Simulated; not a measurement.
# H₂I₂O₂Zr: a spread of methods and bases

How do the results and run time of H₂I₂O₂Zr respond when the settings are drawn wide?

Computed with an electronic-structure code, Gaussian basis. Level: the settings change from run to run.

**1. The molecule**

The structure was relaxed beforehand with PBE0-D4 in a triple-zeta def2 set. Zr, I take a core potential in def2 sets; no spin-orbit term is included.

7 atoms, charge 0, spin multiplicity 1.

Atoms are counted from 1 here; the program's logs count them from 0.

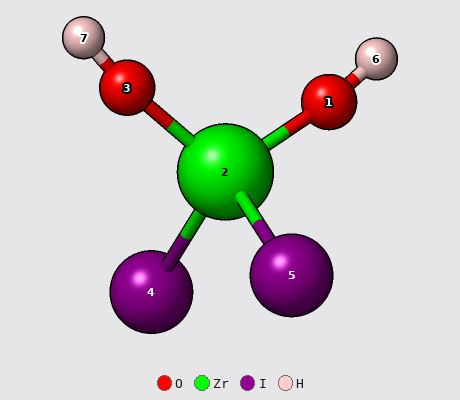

The structure; oxygen red, zirconium green, iodine purple, hydrogen pink; atoms are numbered from 1 in the order of the file.

Coordinates:

```xyz
7
charge 0, multiplicity 1
O    -0.9803    0.7151    1.2062
Zr   -0.0935    0.0752   -0.3318
O     1.3647   -1.0247    0.1435
I    -1.8535   -1.3863   -1.8218
I     0.8369    2.2049   -1.7644
H    -1.3388    0.9701    2.0522
H     2.0646   -1.5544    0.5160
```

**2. wB97X-V/def2-SVPD**

The input, in.yaml:

```yaml
crystal:
  periodic: [false, false, false]
  atoms:
    - {symbol: O, position_ang: [-0.980336, 0.715068, 1.206198]}
    - {symbol: Zr, position_ang: [-0.093489, 0.075227, -0.331800]}
    - {symbol: O, position_ang: [1.364669, -1.024661, 0.143540]}
    - {symbol: I, position_ang: [-1.853529, -1.386253, -1.821776]}
    - {symbol: I, position_ang: [0.836853, 2.204933, -1.764447]}
    - {symbol: H, position_ang: [-1.338781, 0.970095, 2.052227]}
    - {symbol: H, position_ang: [2.064613, -1.554408, 0.516047]}
basis:
  gaussian: {orbitals: def2-SVPD}
hamiltonian: {xc: {name: wB97X-V}}
```

Started as:

```sh
$ dft run in.yaml --threads 4 --pin off --events-out ev --progress --plain --max-ram 11315MiB
```

The program printed:

```text
Functional definition: wB97X-V
  name "wB97X-V"
  cite "Mardirossian & Head-Gordon, Phys. Chem. Chem. Phys. 16, 9904 (2014) doi:10.1039/C3CP54374A"
  cite "Becke, J. Chem. Phys. 107, 8554 (1997) doi:10.1063/1.475007"
  cite "Vydrov & Van Voorhis, J. Chem. Phys. 133, 244103 (2010) doi:10.1063/1.3521275"
  parameter omega = 0.3/bohr
  parameter cx = 0.167
  parameter cx1 = 0.603
  parameter cx2 = 1.194
  parameter css0 = 0.556
  parameter css1 = -0.257
  parameter cos0 = 1.219
  parameter cos1 = -1.850
  parameter b = 6.0
  parameter c = 0.01
  exchange = spin_sum(e_x_unif_sr(omega)*poly(b97_u_x, 1 - cx, cx1, cx2)) + cx*exact_x_sr(omega) + exact_x_lr(omega)
  correlation = spin_sum(e_c_pw_same_spin*poly(b97_u_same, css0, css1))
      + integral(e_c_pw_opposite_spin*poly(b97_u_opposite, cos0, cos1)) + vv10(b, c)
1630 factors; their error is unknown
545 factors; integrals over basis functions are off by at most 3.1e-5 eV
mean field evaluation 1: about -21600.9062 eV, gradient 7.1e1 eV
mean field evaluation 2: about -21587.4773 eV, gradient 1.1e2 eV
mean field evaluation 4: about -21610.3164 eV, gradient 2.9e0 eV
mean field evaluation 8: about -21610.3424 eV, gradient 4.5e-2 eV
mean field evaluation 16: about -21610.5254 eV, gradient 1.7e-4 eV
mean field -21610.52538117 eV, -794.1721596179 hartree, gradient 1.0e-5 eV, S^2 0.000000; 0 other end points of the search recorded, 0 dependent functions left out
reference -21610.52537750 eV, -794.1721594828 hartree; 40, 40 occupied and 126, 126 virtual orbitals, 1630 factors
Total energy: -21610.52537750 eV, -794.1721594828 hartree
```

Run time: 9 s. Hardware: 4 threads of Intel Xeon Platinum 8259CL at 2.50GHz, shared host; peak memory 0.65 GiB.

**3. B2GP-PLYP/ANO-RCC-VTZP**

in.yaml, as its differences from that of step 2:

```diff
@@ -11,3 +11,4 @@
 basis:
-  gaussian: {orbitals: def2-SVPD}
-hamiltonian: {xc: {name: wB97X-V}}
+  gaussian: {orbitals: ANO-RCC-VTZP}
+hamiltonian: {xc: {name: B2GP-PLYP}}
+output: {forces: true}
```

Launched as before.

The program printed, cut to the lines that bear on the results:

```text
Functional definition: B2GP-PLYP
  name "B2GP-PLYP"
  cite "Karton, Tarnopolsky, Lamère, Schatz & Martin, J. Phys. Chem. A 112, 12868 (2008) doi:10.1021/jp801805p"
  cite "Becke, Phys. Rev. A 38, 3098 (1988) doi:10.1103/PhysRevA.38.3098"
  cite "Lee, Yang & Parr, Phys. Rev. B 37, 785 (1988) doi:10.1103/PhysRevB.37.785"
[...]
2217 factors; integrals over basis functions are off by at most 7.3e-4 eV
[...]
mean field -489220.45534800 eV, -17978.5201285043 hartree, gradient 8.7e-6 eV, S^2 0.000000; 0 other end points of the search recorded, 0 dependent functions left out
52 core orbitals not correlated: weight in the atoms' cores, before any rotation towards them, 1.000 or more for the frozen orbitals, at most 0.000 for the correlated occupied ones
reference -489220.45549433 eV, -17978.5201338819 hartree; 30, 30 occupied and 210, 210 virtual orbitals, 2217 factors
second order -64.27315314 eV of doubles, -0.00000000 eV of singles
[...]
Total energy: -489243.59382946 eV, -17979.3704520142 hartree
Relativity: scalar
Atom 0 at    -0.980336     0.715068     1.206198 Å, force    -0.052194     0.037409     0.107555 eV/Å
Atom 1 at    -0.093489     0.075227    -0.331800 Å, force    -0.043590     0.035092    -0.153536 eV/Å
Atom 2 at     1.364669    -1.024661     0.143540 Å, force     0.094026    -0.070978     0.042219 eV/Å
Atom 3 at    -1.853529    -1.386253    -1.821776 Å, force     0.006097     0.001631     0.010254 eV/Å
Atom 4 at     0.836853     2.204933    -1.764447 Å, force    -0.000062    -0.006481     0.010121 eV/Å
Atom 5 at    -1.338781     0.970095     2.052227 Å, force    -0.000170     0.000271    -0.008768 eV/Å
Atom 6 at     2.064613    -1.554408     0.516047 Å, force    -0.004107     0.003056    -0.007844 eV/Å
Dipole moment:     0.221289    -0.178124     0.785404 e Å
```

Wall time 1.7 min (4 threads of Intel Xeon Platinum 8259CL at 2.50GHz, shared host); peak memory 2.4 GiB.

Largest force 0.163 eV/Å, dipole 4.01 D.

**4. SVWN5/STO-3G**

This run has high accuracy.

in.yaml, as its differences from that of step 3:

```diff
@@ -11,4 +11,5 @@
 basis:
-  gaussian: {orbitals: ANO-RCC-VTZP}
-hamiltonian: {xc: {name: B2GP-PLYP}}
+  gaussian: {orbitals: STO-3G}
+hamiltonian: {xc: {name: SVWN5}}
+accuracy: high
 output: {forces: true}
```

Launched as before.

The program printed, cut to the lines that bear on the results:

```text
Functional definition: SVWN5
  name "SVWN5"
  cite "Dirac, Proc. Camb. Phil. Soc. 26, 376 (1930) doi:10.1017/S0305004100016108"
  cite "Slater, Phys. Rev. 81, 385 (1951) doi:10.1103/PhysRev.81.385"
  cite "Vosko, Wilk & Nusair, Can. J. Phys. 58, 1200 (1980) doi:10.1139/p80-159"
[...]
1555 factors; integrals over basis functions are off by at most 3.9e-8 eV
[...]
mean field -471921.57841578 eV, -17342.7981268450 hartree, gradient 1.9e-8 eV, S^2 0.000000; 0 other end points of the search recorded, 0 dependent functions left out
[...]
reference -471921.57841859 eV, -17342.7981269485 hartree; 82, 82 occupied and 11, 11 virtual orbitals, 1555 factors
Total energy: -471921.57841859 eV, -17342.7981269485 hartree
Atom 0 at    -0.980336     0.715068     1.206198 Å, force     2.081975    -1.485428    -4.651591 eV/Å
Atom 1 at    -0.093489     0.075227    -0.331800 Å, force     0.137460    -0.110818     0.490442 eV/Å
Atom 2 at     1.364669    -1.024661     0.143540 Å, force    -3.936762     2.978373    -1.943982 eV/Å
Atom 3 at    -1.853529    -1.386253    -1.821776 Å, force     0.780912     0.622465     0.702486 eV/Å
Atom 4 at     0.836853     2.204933    -1.764447 Å, force    -0.388567    -0.938418     0.677558 eV/Å
Atom 5 at    -1.338781     0.970095     2.052227 Å, force    -1.323374     0.939518     3.251883 eV/Å
Atom 6 at     2.064613    -1.554408     0.516047 Å, force     2.648357    -2.005692     1.473204 eV/Å
Dipole moment:     0.300221    -0.241687     1.063111 e Å
```

Run time: 4.4 s. Hardware: 4 threads of Intel Xeon Platinum 8259CL at 2.50GHz, shared host.

Largest force 5.308 eV/Å, dipole 5.43 D.

**5. r2SCANh/x2c-TZVPPall**

Set apart from the defaults: D4 dispersion, the search for lower states set to full.

in.yaml, as its differences from that of step 4:

```diff
@@ -11,5 +11,4 @@
 basis:
-  gaussian: {orbitals: STO-3G}
-hamiltonian: {xc: {name: SVWN5}}
-accuracy: high
-output: {forces: true}
+  gaussian: {orbitals: x2c-TZVPPall}
+hamiltonian: {xc: {name: r2SCANh}, dispersion: d4}
+scf: {lower_state_search: full}
```

Launched as before.

The program printed, cut to the lines that bear on the results:

```text
Functional definition: r2SCANh
  name "r2SCANh"
  cite "Bursch, Neugebauer, Ehlert & Grimme, J. Chem. Phys. 156, 134105 (2022) doi:10.1063/5.0086040"
  cite "Furness, Kaplan, Ning, Perdew & Sun, J. Phys. Chem. Lett. 11, 8208 (2020) doi:10.1021/acs.jpclett.0c02405"
  cite "Furness, Kaplan, Ning, Perdew & Sun, J. Phys. Chem. Lett. 11, 9248 (2020) doi:10.1021/acs.jpclett.0c03077"
  parent r2scan
[...]
2095 factors; their error is unknown
[...]
mean field -489316.56382579 eV, -17982.0520499183 hartree, gradient 6.8e-5 eV, S^2 0.000000; 3 other end points of the search recorded, 0 dependent functions left out
reference -489316.56384671 eV, -17982.0520506873 hartree; 82, 82 occupied and 207, 207 virtual orbitals, 2095 factors
Total energy: -489316.62888744 eV, -17982.0544408899 hartree
Relativity: scalar
```

It took 37 s on 4 threads of Intel Xeon Platinum 8259CL at 2.50GHz, shared host; peak memory 1.7 GiB.

**6. B3LYP/def2-TZVPD**

Set apart from the defaults: charge +1, multiplicity 2, finite nuclei, D4 dispersion.

in.yaml, as its differences from that of step 5:

```diff
@@ -11,4 +11,6 @@
 basis:
-  gaussian: {orbitals: x2c-TZVPPall}
-hamiltonian: {xc: {name: r2SCANh}, dispersion: d4}
-scf: {lower_state_search: full}
+  gaussian: {orbitals: def2-TZVPD, nuclear_model: gaussian}
+total_charge: 1
+magnetization: {spin_polarized: true, initial_magnetization: 1}
+hamiltonian: {xc: {name: B3LYP}, dispersion: d4}
+output: {forces: true}
```

Same command.

The program printed, cut to the lines that bear on the results:

```text
Functional definition: B3LYP
  name "B3LYP"
  cite "Stephens, Devlin, Chabalowski & Frisch, J. Phys. Chem. 98, 11623 (1994) doi:10.1021/j100096a001"
  cite "Becke, Phys. Rev. A 38, 3098 (1988) doi:10.1103/PhysRevA.38.3098"
  cite "Lee, Yang & Parr, Phys. Rev. B 37, 785 (1988) doi:10.1103/PhysRevB.37.785"
  cite "Vosko, Wilk & Nusair, Can. J. Phys. 58, 1200 (1980) doi:10.1139/p80-159"
[...]
1711 factors; their error is unknown
[...]
mean field -21615.37649059 eV, -794.3504346009 hartree, gradient 3.2e-7 eV, S^2 0.760516; 9 other end points of the search recorded, 0 dependent functions left out
[...]
reference -21615.37679570 eV, -794.3504458133 hartree; 40, 39 occupied and 216, 217 virtual orbitals, 1711 factors
Total energy: -21615.75154769 eV, -794.3642176951 hartree
Atom 0 at    -0.980336     0.715068     1.206198 Å, force     0.213606    -0.148908    -0.695176 eV/Å
Atom 1 at    -0.093489     0.075227    -0.331800 Å, force     0.438806    -0.353361     1.544897 eV/Å
Atom 2 at     1.364669    -1.024661     0.143540 Å, force    -0.514155     0.391087    -0.366308 eV/Å
Atom 3 at    -1.853529    -1.386253    -1.821776 Å, force    -0.423565    -0.239391    -0.543050 eV/Å
Atom 4 at     0.836853     2.204933    -1.764447 Å, force     0.118855     0.484723    -0.531456 eV/Å
Atom 5 at    -1.338781     0.970095     2.052227 Å, force    -0.131400     0.092186     0.392300 eV/Å
Atom 6 at     2.064613    -1.554408     0.516047 Å, force     0.297853    -0.226336     0.198793 eV/Å
Dipole moment:     0.150315    -0.121014     0.535203 e Å
```

Run time: 86 s. Hardware: 4 threads of Intel Xeon Platinum 8259CL at 2.50GHz, shared host; peak memory 1.7 GiB.

Largest force 1.644 eV/Å, ⟨S²⟩ 0.761.

**7. revPBE0/def2-TZVPD**

Options: coordinates scaled by 1.25, the search for lower states set to off.

The input, in.yaml:

```yaml
crystal:
  periodic: [false, false, false]
  atoms:
    - {symbol: O, position_ang: [-1.225420, 0.893835, 1.507748]}
    - {symbol: Zr, position_ang: [-0.116861, 0.094034, -0.414750]}
    - {symbol: O, position_ang: [1.705836, -1.280826, 0.179425]}
    - {symbol: I, position_ang: [-2.316911, -1.732816, -2.277220]}
    - {symbol: I, position_ang: [1.046066, 2.756166, -2.205559]}
    - {symbol: H, position_ang: [-1.673477, 1.212618, 2.565284]}
    - {symbol: H, position_ang: [2.580766, -1.943010, 0.645059]}
basis:
  gaussian: {orbitals: def2-TZVPD}
hamiltonian: {xc: {name: revPBE0}}
scf: {lower_state_search: off}
output: {forces: true}
```

Same command.

The program printed, cut to the lines that bear on the results:

```text
Functional definition: revPBE0
  name "revPBE0"
  cite "Zhang & Yang, Phys. Rev. Lett. 80, 890 (1998) doi:10.1103/PhysRevLett.80.890"
  cite "Adamo & Barone, J. Chem. Phys. 110, 6158 (1999) doi:10.1063/1.478522"
  cite "Perdew, Burke & Ernzerhof, Phys. Rev. Lett. 77, 3865 (1996) doi:10.1103/PhysRevLett.77.3865"
[...]
1787 factors; their error is unknown
[...]
mean field -21611.61431728 eV, -794.2121772819 hartree, gradient 7.4e-6 eV, S^2 0.000000; 0 other end points of the search recorded, 0 dependent functions left out
[...]
reference -21611.61438757 eV, -794.2121798650 hartree; 40, 40 occupied and 216, 216 virtual orbitals, 1787 factors
Total energy: -21611.61438757 eV, -794.2121798650 hartree
Atom 0 at    -1.225420     0.893835     1.507748 Å, force    -0.000879    -0.013169     0.865165 eV/Å
Atom 1 at    -0.116861     0.094034    -0.414750 Å, force     0.955304    -0.769054     3.385138 eV/Å
Atom 2 at     1.705836    -1.280826     0.179425 Å, force     0.427370    -0.328897     0.700877 eV/Å
Atom 3 at    -2.316911    -1.732816    -2.277220 Å, force     1.634702     1.372547     1.358252 eV/Å
Atom 4 at     1.046066     2.756166    -2.205559 Å, force    -0.878278    -1.981756     1.304704 eV/Å
Atom 5 at    -1.673477     1.212618     2.565284 Å, force     2.416519    -1.724618    -5.370470 eV/Å
Atom 6 at     2.580766    -1.943010     0.645059 Å, force    -4.554739     3.444947    -2.243665 eV/Å
Dipole moment:     0.207375    -0.166925     0.736244 e Å
Checks for a lower state left out: stability, starts, cluster_reference, orbital_swaps, neighbouring_geometries, increment
```

It took 6 s on 4 threads of Intel Xeon Platinum 8259CL at 2.50GHz, shared host; peak memory 0.86 GiB.

Largest force 6.136 eV/Å, dipole 3.76 D.

**8. HF/def2-SVPD**

Set apart from the defaults: atoms shaken by 0.08 Å, density fitting with def2-universal-jkfit, relativity set to scalar.

The input, in.yaml:

```yaml
crystal:
  periodic: [false, false, false]
  atoms:
    - {symbol: O, position_ang: [-0.823091, 0.694828, 1.264695]}
    - {symbol: Zr, position_ang: [-0.062521, 0.038913, -0.368250]}
    - {symbol: O, position_ang: [1.313848, -1.056557, 0.006449]}
    - {symbol: I, position_ang: [-1.935737, -1.522870, -1.810051]}
    - {symbol: I, position_ang: [0.837743, 2.136877, -1.743840]}
    - {symbol: H, position_ang: [-1.149979, 0.969736, 2.064506]}
    - {symbol: H, position_ang: [2.111360, -1.606944, 0.490258]}
basis:
  gaussian: {orbitals: def2-SVPD, fitting: {mean_field: def2-universal-jkfit}}
hamiltonian: {xc: {name: HF}, pseudopotentials: {relativity: scalar}}
```

The command is unchanged.

The program printed:

```text
Functional definition: HF
  name "HF"
  cite "Fock, Z. Phys. 61, 126 (1930) doi:10.1007/BF01340294"
  parent pbe
  exchange = exact_x
  correlation = 0
881 factors; integrals over basis functions are off by at most 2.0e-1 eV
mean field evaluation 1: about -21517.5456 eV, gradient 5.6e1 eV
mean field evaluation 2: about -21519.5098 eV, gradient 4.7e1 eV
mean field evaluation 4: about -21523.5726 eV, gradient 1.1e0 eV
mean field evaluation 8: about -21523.5781 eV, gradient 1.2e-5 eV
mean field -21523.57814788 eV, -790.9769077294 hartree, gradient 1.2e-5 eV, S^2 0.000000; 0 other end points of the search recorded, 0 dependent functions left out
reference -21523.57814788 eV, -790.9769077294 hartree; 40, 40 occupied and 126, 126 virtual orbitals, 881 factors
Total energy: -21523.57814788 eV, -790.9769077294 hartree
Relativity: scalar
```

Run time: 1.2 s. Hardware: 4 threads of Intel Xeon Platinum 8259CL at 2.50GHz, shared host; peak memory 0.37 GiB.

**9. PBE/STO-3G**

Set apart from the defaults: unrestricted orbitals, a grid of angular degree 47, D3(BJ) dispersion, relativity set to none, high accuracy.

The input, in.yaml:

```yaml
crystal:
  periodic: [false, false, false]
  atoms:
    - {symbol: O, position_ang: [-0.980336, 0.715068, 1.206198]}
    - {symbol: Zr, position_ang: [-0.093489, 0.075227, -0.331800]}
    - {symbol: O, position_ang: [1.364669, -1.024661, 0.143540]}
    - {symbol: I, position_ang: [-1.853529, -1.386253, -1.821776]}
    - {symbol: I, position_ang: [0.836853, 2.204933, -1.764447]}
    - {symbol: H, position_ang: [-1.338781, 0.970095, 2.052227]}
    - {symbol: H, position_ang: [2.064613, -1.554408, 0.516047]}
basis:
  gaussian: {orbitals: STO-3G, final_grid: {core_spheres: 20, valence_spheres: 16, degree: 47}}
magnetization: {spin_polarized: true, initial_magnetization: 0}
hamiltonian: {xc: {name: PBE}, dispersion: d3bj, pseudopotentials: {relativity: none}}
accuracy: high
```

The command is unchanged.

The program printed:

```text
Functional definition: PBE
  name "PBE"
  cite "Perdew, Burke & Ernzerhof, Phys. Rev. Lett. 77, 3865 (1996) doi:10.1103/PhysRevLett.77.3865"
  parent pbe
  parameter kappa = 0.804
  parameter beta = 0.06672455060314922
  exchange = pbe_x(kappa = kappa, mu = beta*pi^2/3)
  correlation = pbe_c(beta = beta)
1555 factors; integrals over basis functions are off by at most 3.9e-8 eV
mean field evaluation 1: about -472350.1231 eV, gradient 7.4e0 eV
mean field evaluation 2: about -472349.4100 eV, gradient 1.3e1 eV
mean field evaluation 4: about -472350.6474 eV, gradient 1.4e0 eV
mean field evaluation 8: about -472350.6239 eV, gradient 2.0e-3 eV
mean field evaluation 16: about -472350.6239 eV, gradient 2.0e-7 eV
mean field -472350.62390984 eV, -17358.5652579345 hartree, gradient 3.5e-8 eV, S^2 0.000000; 0 other end points of the search recorded, 0 dependent functions left out
reference -472350.62391248 eV, -17358.5652580314 hartree; 82, 82 occupied and 11, 11 virtual orbitals, 1555 factors
Total energy: -472350.83290147 eV, -17358.5729382350 hartree
```

It took 3.7 s on 4 threads of Intel Xeon Platinum 8259CL at 2.50GHz, shared host; peak memory 0.31 GiB.

⟨S²⟩ 0.000.

**10. B97M-V/def2-SVP**

This run has unrestricted orbitals, relativity set to none.

in.yaml, as its differences from that of step 9:

```diff
@@ -11,5 +11,4 @@
 basis:
-  gaussian: {orbitals: STO-3G, final_grid: {core_spheres: 20, valence_spheres: 16, degree: 47}}
+  gaussian: {orbitals: def2-SVP}
 magnetization: {spin_polarized: true, initial_magnetization: 0}
-hamiltonian: {xc: {name: PBE}, dispersion: d3bj, pseudopotentials: {relativity: none}}
-accuracy: high
+hamiltonian: {xc: {name: B97M-V}, pseudopotentials: {relativity: none}}
```

Launched as before.

The program printed, cut to the lines that bear on the results:

```text
Functional definition: B97M-V
  name "B97M-V"
  cite "Mardirossian & Head-Gordon, J. Chem. Phys. 142, 074111 (2015) doi:10.1063/1.4907719"
  cite "Becke, J. Chem. Phys. 107, 8554 (1997) doi:10.1063/1.475007"
  cite "Vydrov & Van Voorhis, J. Chem. Phys. 133, 244103 (2010) doi:10.1063/1.3521275"
  # Of w^i u^j: cxij and so on, Table III.
[...]
  gx(w, u) = cx00 + cx01*u + cx02*u^2 + (cx10 + cx11*u)*w
  gss(w, u) = css00 + css02*u^2 + css10*w + (css32*w^3 + css42*w^4)*u^2
  gos(w, u) = cos00 + cos01*u + cos03*u^3 + cos10*w + cos32*w^3*u^2
[...]
      + integral(e_c_pw_mod_opposite_spin*gos(b97_w_opposite, b97_u_opposite)) + vv10(b, c)
1312 factors; their error is unknown
[...]
mean field -21611.15776762 eV, -794.1953993910 hartree, gradient 5.8e-5 eV, S^2 0.000000; 0 other end points of the search recorded, 0 dependent functions left out
reference -21611.15787316 eV, -794.1954032699 hartree; 40, 40 occupied and 81, 81 virtual orbitals, 1312 factors
Total energy: -21611.15787316 eV, -794.1954032699 hartree
```

Run time: 9.5 s. Hardware: 4 threads of Intel Xeon Platinum 8259CL at 2.50GHz, shared host; peak memory 0.55 GiB.

⟨S²⟩ 0.000.

**11. The runs in one table**

```
                 level  charge  multiplicity  geometry  functions  energy (eV)     time
     wB97X-V/def2-SVPD       0             1   relaxed        166   -21610.525      9 s
B2GP-PLYP/ANO-RCC-VTZP       0             1   relaxed        292  -489243.594  1.7 min
          SVWN5/STO-3G       0             1   relaxed         93  -471921.578    4.4 s
  r2SCANh/x2c-TZVPPall       0             1   relaxed        289  -489316.629     37 s
      B3LYP/def2-TZVPD       1             2   relaxed        256   -21615.752     86 s
    revPBE0/def2-TZVPD       0             1    scaled        256   -21611.614      6 s
          HF/def2-SVPD       0             1    shaken        166   -21523.578    1.2 s
            PBE/STO-3G       0             1   relaxed         93  -472350.833    3.7 s
       B97M-V/def2-SVP       0             1   relaxed        121   -21611.158    9.5 s
```

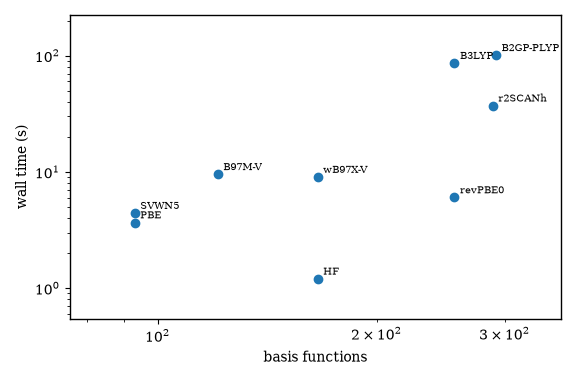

Wall time against the number of basis functions (shared host).

**12. Results**

| quantity | value |
| --- | --- |
| runs | 9 |
| quickest | HF/def2-SVPD, 1.2 s |
| slowest | B2GP-PLYP/ANO-RCC-VTZP, 1.7 min |
| spread of total energies, same state and geometry | 467706.1 eV |
| dipole, same state and geometry | 4.01 to 5.43 D |

**Reading.** B2GP-PLYP/ANO-RCC-VTZP took 84 times as long as HF/def2-SVPD. The jobs differ in tasks and options as well as level. The totals spread over 467706 eV; they can't be compared across methods or bases. Some of these runs are scalar-relativistic and others not, which shifts the totals of all-electron atoms past neon by several eV an atom and more; core potentials, where a basis has them, take the core out of the total altogether. At the PBE0-D4/def2-TZVP geometry and in the same state, the sound runs without point charges leave forces up to 5.31 eV/Å (SVWN5/STO-3G), against 6.1 eV/Å where the atoms were moved.
